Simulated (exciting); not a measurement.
# F K-edge absorption of TlF, all-electron BSE, part 3 of 3

Aim: the F K absorption edge of TlF with the electron–hole interaction treated explicitly, and what each term of the kernel does.

exciting sodium; X-ray absorption, core-level Bethe-Salpeter equation, exchange and statically screened direct term, Tamm-Dancoff, all-electron LAPW+lo LDA.

So far. Step 5 (Independent particles): Maxima (height): 2.2 eV (0.55), 3.2 eV (0.55), 4.7 eV (0.58), 13.4 eV (0.39) and 15.9 eV (0.60). Against the singlet run the r.m.s. difference is 61 %. Moving the earlier curve by +1.7 eV leaves 30 %. The highest maximum lies at 15.9 eV (0.60), against 0.3 eV (1.00). Step 6 (Exchange alone): Maxima (height): 2.2 eV (0.54), 3.2 eV (0.54), 4.7 eV (0.58), 13.4 eV (0.39) and 16.0 eV (0.60). Against the independent-particle run the r.m.s. difference is 1 %.

The database entry behind the starting cell is an old determination (1935), so it need not match the best structure at ambient conditions.

### Step 8. A changed run

In this try the input is made faulty on purpose, to show what that does.

input.xml

```
<input>
  <title>TlF</title>
  <structure speciespath="." autormt="false" epslat="1.0e-5">
    <crystal>
      <basevect>0.0000000000 5.1920225265 5.7447674178</basevect>
      <basevect>4.8943906619 0.0000000000 5.7447674178</basevect>
      <basevect>4.8943906619 5.1920225265 0.0000000000</basevect>
    </crystal>
    <species speciesfile="Tl.xml" rmt="2.300">
      <atom coord="0.0000000000 0.0000000000 0.0000000000"/>
    </species>
    <species speciesfile="F.xml" rmt="2.300">
      <atom coord="0.5000000000 0.5000000000 0.5000000000"/>
    </species>
  </structure>
  <groundstate do="skip" xctype="LDA_PW" ngridk="4 4 4" rgkmax="7" gmaxvr="14" nempty="8" swidth="0.001" maxscl="100" epsengy="1e-5"/>
  <xs xstype="BSE" ngridk="4 4 4" ngridq="4 4 4" vkloff="0.097 0.273 0.493" rgkmax="7" nempty="5" gqmax="3" lmaxapwwf="5" lmaxemat="2" broad="0.01654" tevout="true">
    <energywindow intv="23.460 25.077" points="439"/>
    <screening screentype="full" nempty="39"/>
    <BSE xas="true" xasspecies="2" xasatom="1" xasedge="K" bsetype="singlet" nstlxas="1 1"/>
    <qpointset>
      <qpoint>0 0 0</qpoint>
    </qpointset>
    <plan>
      <doonly task="writepmatxs"/>
      <doonly task="scrcoulint"/>
      <doonly task="exccoulint"/>
    </plan>
  </xs>
</input>
```

input.xml for the last start (plan only)

```
  <plan>
    <doonly task="bse"/>
  </plan>
```

Run with:

```bash
> OMP_NUM_THREADS=1 mpirun -n 2 exciting
> OMP_NUM_THREADS=2 exciting
```

Numbers of over 12 decimals in the logs are rounded to 6 here.

Log:

```text
| EXCITING SODIUM started for task writepmatxs ( 320)                          =
Info(writepmatxs): Momentum matrix elements finished
| EXCITING SODIUM started for task scrcoulint ( 440)                           =
Info(scrcoulintlauncher): Setting up screened Coulomb interaction matrix W.
Info(scrcoulintlauncher): Using momentum transfer vectors from list :   1 to  1
Info(scrcoulintlauncher): Calculating screened Coulomb interaction matrix W
Info(scrcoulintlauncher): Momentum transfer list index: iqmt=  1
[...]
Info(setup_bse_block): Setting up RR part of hamiltonian
Info(setup_bse_block): Singlet spin state
Info(bse): Diagonalizing RR Hamiltonian (TDA)
Info(bse): Invoking Lapack routine ZHEEVR
       128 eigen solutions found in the interval:
         i1=       1 i2=     128
Info(bse): Writing excition energies and oscillator strengths to text file.
Info(makespectrum_dist): Making spectrum using formula for coupling with time reversed AR basis.
Info(makespectrum_dist): Using formalism for vanishing momentum transfer.
Info(writederived): Writing quantities derived from the macroscopic dielectric function.
Info(bselauncher): Spectrum finished for iqmt=  1
Info(bselauncher): All done for BSE type singlet
```

It took 90 s on 2 MPI ranks of Arm Neoverse V1, shared host.

Wall time by task: writepmatxs 6.4 s, scrcoulint 62 s, exccoulint 17 s, bse 1.5 s.

The input has a fault: far too few conduction bands in the BSE. Against the singlet run the r.m.s. difference is 81 %. The highest maximum lies at 0.4 eV (0.44), against 0.3 eV (1.00). Transitions to the missing bands are absent and can't mix into the lines that are left.

```
E (eV)  first run  this run
  -4.0       0.02      0.01
  -3.0       0.04      0.01
  -2.0       0.06      0.02
  -1.0       0.17      0.06
   0.0       0.86      0.32
   1.0       0.91      0.37
   2.0       0.57      0.17
   3.0       0.43      0.05
   4.0       0.41      0.02
   5.0       0.22      0.01
   6.0       0.12      0.01
   7.0       0.07      0.00
   8.0       0.09      0.00
   9.0       0.19      0.00
  10.0       0.24      0.00
  11.0       0.39      0.00
  12.0       0.41      0.00
  13.0       0.39      0.00
  14.0       0.47      0.00
  15.0       0.47      0.00
  16.0       0.30      0.00
  17.0       0.22      0.00
  18.0       0.17      0.00
  19.0       0.20      0.00
  20.0       0.28      0.00
```

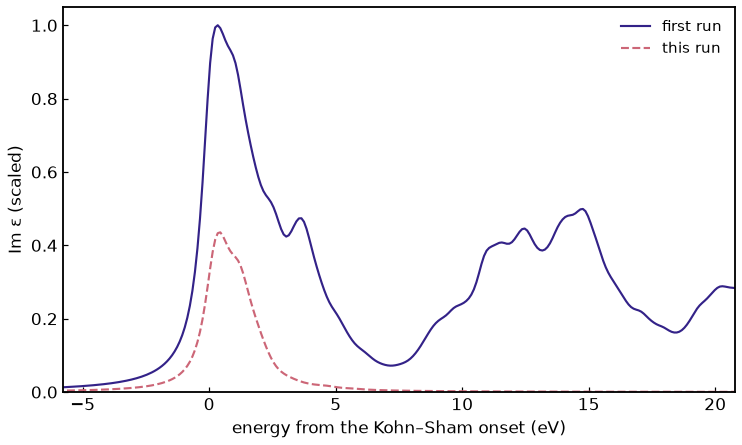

This run beside the first singlet run.

### Step 9. Coarser mesh

Changed against the first singlet run: k mesh from 4×4×4 to 2×2×2.

Changes to input.xml since step 8:

```diff
@@ -16,6 +16,6 @@
   <groundstate do="skip" xctype="LDA_PW" ngridk="4 4 4" rgkmax="7" gmaxvr="14" nempty="8" swidth="0.001" maxscl="100" epsengy="1e-5"/>
-  <xs xstype="BSE" ngridk="4 4 4" ngridq="4 4 4" vkloff="0.097 0.273 0.493" rgkmax="7" nempty="5" gqmax="3" lmaxapwwf="5" lmaxemat="2" broad="0.01654" tevout="true">
+  <xs xstype="BSE" ngridk="2 2 2" ngridq="2 2 2" vkloff="0.097 0.273 0.493" rgkmax="7" nempty="21" gqmax="3" lmaxapwwf="5" lmaxemat="2" broad="0.01654" tevout="true">
     <energywindow intv="23.460 25.077" points="439"/>
     <screening screentype="full" nempty="39"/>
-    <BSE xas="true" xasspecies="2" xasatom="1" xasedge="K" bsetype="singlet" nstlxas="1 1"/>
+    <BSE xas="true" xasspecies="2" xasatom="1" xasedge="K" bsetype="singlet" nstlxas="1 17"/>
     <qpointset>
@@ -24,3 +24,7 @@
     <plan>
+      <doonly task="xsgeneigvec"/>
       <doonly task="writepmatxs"/>
+      <doonly task="scrgeneigvec"/>
+      <doonly task="scrwritepmat"/>
+      <doonly task="screen"/>
       <doonly task="scrcoulint"/>
```

input.xml for the last start (plan only)

```
  <plan>
    <doonly task="bse"/>
  </plan>
```

Log:

```text
| EXCITING SODIUM started for task xsgeneigvec ( 301)                          =
One-shot GS runs for BSE calculations
One-shot GS runs for k+qmt/2 grids
Info(xsgeneigvec): Generating eigenvectors for Q-point      1
Info(xsgeneigvec): Generation of eigenvectors finished
| EXCITING SODIUM started for task writepmatxs ( 320)                          =
Info(writepmatxs): Momentum matrix elements finished
| EXCITING SODIUM started for task scrgeneigvec ( 401)                         =
One-shot GS runs for BSE calculations
One-shot GS runs for k+qmt/2 grids
[...]
Info(setup_bse_block): Setting up RR part of hamiltonian
Info(setup_bse_block): Singlet spin state
Info(bse): Diagonalizing RR Hamiltonian (TDA)
Info(bse): Invoking Lapack routine ZHEEVR
       272 eigen solutions found in the interval:
         i1=       1 i2=     272
Info(bse): Writing excition energies and oscillator strengths to text file.
Info(makespectrum_dist): Making spectrum using formula for coupling with time reversed AR basis.
Info(makespectrum_dist): Using formalism for vanishing momentum transfer.
Info(writederived): Writing quantities derived from the macroscopic dielectric function.
Info(bselauncher): Spectrum finished for iqmt=  1
Info(bselauncher): All done for BSE type singlet
```

Wall time 66 s (2 MPI ranks).

These settings are cheaper. The spectrum differs from the singlet run by 31 % r.m.s. The highest maximum lies at -0.1 eV (0.90), against 0.3 eV (1.00). The first bright state moves from -0.28 to -0.45 eV. The lowest bare transition of this run lies at 1.24 eV, against 0.41. A coarse mesh samples few band energies, and it inflates the long-range part of the attraction.

```
E (eV)  first run  this run
  -4.0       0.02      0.03
  -3.0       0.04      0.04
  -2.0       0.06      0.09
  -1.0       0.17      0.32
   0.0       0.86      0.89
   1.0       0.91      0.58
   2.0       0.57      0.63
   3.0       0.43      0.59
   4.0       0.41      0.30
   5.0       0.22      0.12
   6.0       0.12      0.07
   7.0       0.07      0.06
   8.0       0.09      0.12
   9.0       0.19      0.26
  10.0       0.24      0.27
  11.0       0.39      0.25
  12.0       0.41      0.34
  13.0       0.39      0.54
  14.0       0.47      0.62
  15.0       0.47      0.38
  16.0       0.30      0.23
  17.0       0.22      0.20
  18.0       0.17      0.15
  19.0       0.20      0.27
  20.0       0.28      0.28
```

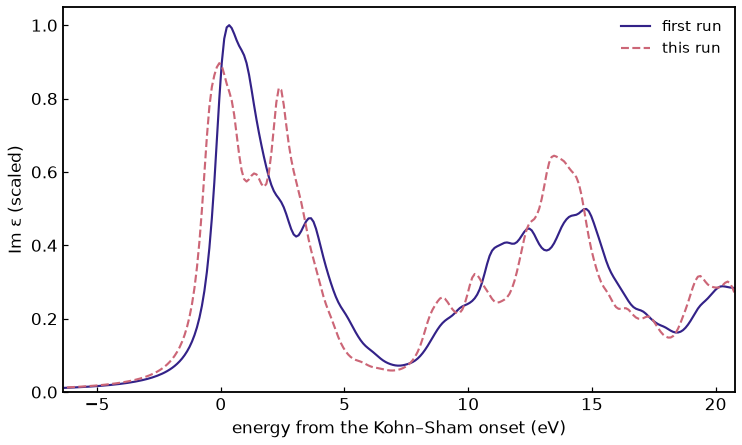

This run beside the first singlet run.

### Step 10. The levels of theory side by side

```
  level  curve passes 0.15 (eV)  highest maximum (eV)  its height
     IP                     0.5                  15.9        0.60
    RPA                     0.5                  16.0        0.60
singlet                    -1.1                   0.3        1.00
```

```
E (eV)    IP   RPA  singlet
  -4.0  0.01  0.01     0.02
  -3.0  0.01  0.01     0.04
  -2.0  0.02  0.02     0.06
  -1.0  0.04  0.03     0.17
   0.0  0.08  0.08     0.86
   1.0  0.29  0.28     0.91
   2.0  0.53  0.52     0.57
   3.0  0.53  0.52     0.43
   4.0  0.45  0.44     0.41
   5.0  0.56  0.56     0.22
   6.0  0.32  0.32     0.12
   7.0  0.16  0.16     0.07
   8.0  0.09  0.09     0.09
   9.0  0.09  0.09     0.19
  10.0  0.14  0.14     0.24
  11.0  0.16  0.16     0.39
  12.0  0.28  0.28     0.41
  13.0  0.35  0.34     0.39
  14.0  0.35  0.35     0.47
  15.0  0.45  0.44     0.47
  16.0  0.60  0.60     0.30
  17.0  0.44  0.45     0.22
  18.0  0.31  0.31     0.17
  19.0  0.22  0.23     0.20
  20.0  0.26  0.26     0.28
```

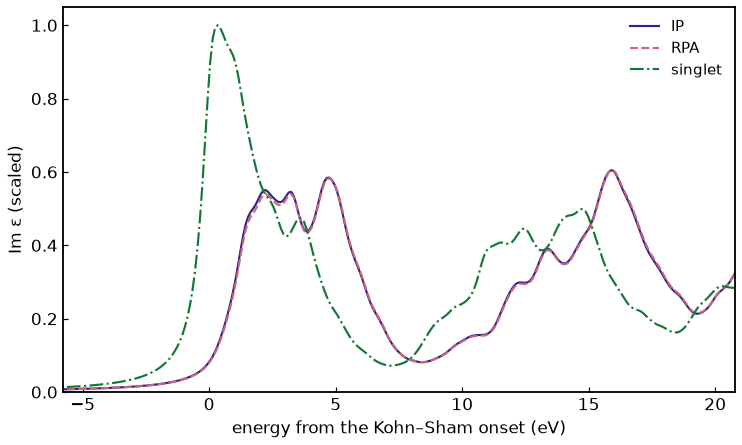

The spectrum at each level.

### Step 11. Results

```
absorber and edge   : F K, atom 2
surroundings        : 2 Tl at 2.59 Å, 2 Tl at 2.75 Å and 2 Tl at 3.04 Å (distorted octahedral, site symmetry mmm)
first bright state  : -0.28 eV from the Kohn–Sham onset, on this mesh
highest maximum     : 0.3 eV
cost of the BSE run : 9.7 min on 2 MPI ranks of Arm Neoverse V1, shared host; the last task ran on as many threads
```

What this shows: Is a core exciton bound? Undecided on this mesh: the first bright state (over 5 % of the brightest) lies at -0.28 eV from the Kohn–Sham onset and at -0.69 eV from the lowest bare transition of its own mesh. Changing the half width (eV) from 0.45 to 0.11 alters the spectrum by 33 % r.m.s. Exchange alone changes the independent-particle spectrum by 1.4 % r.m.s. Binding energies aren't converged on 64 k points, and fine structure above the first lines is partly noise of the mesh. Exchange and the short-range direct term aren't converged in the kernel cutoff. The zero comes from the unshifted 4×4×4 ground-state mesh; it is exact only where the band minimum lies on that mesh. The Kohn–Sham onset, 650 eV, is no photon energy: the scale needs a rigid shift. Bands and screening come from semilocal DFT, whose small gap overscreens. Vibrations and energy-dependent lifetimes are left out. The structure is a published determination, not relaxed.

[Banner, clock and machine lines of the logs are left out without a mark of their own.]

[Logs are printed without paths, hosts, clocks, repeated set-up lines and the standing remarks that a program may print on its own settings, such as how far it seeks lower states.]

[Hosts, paths, dates, database ids (printed as entryN), source tags and the programs' standing remarks are cut or masked in the printed files.]
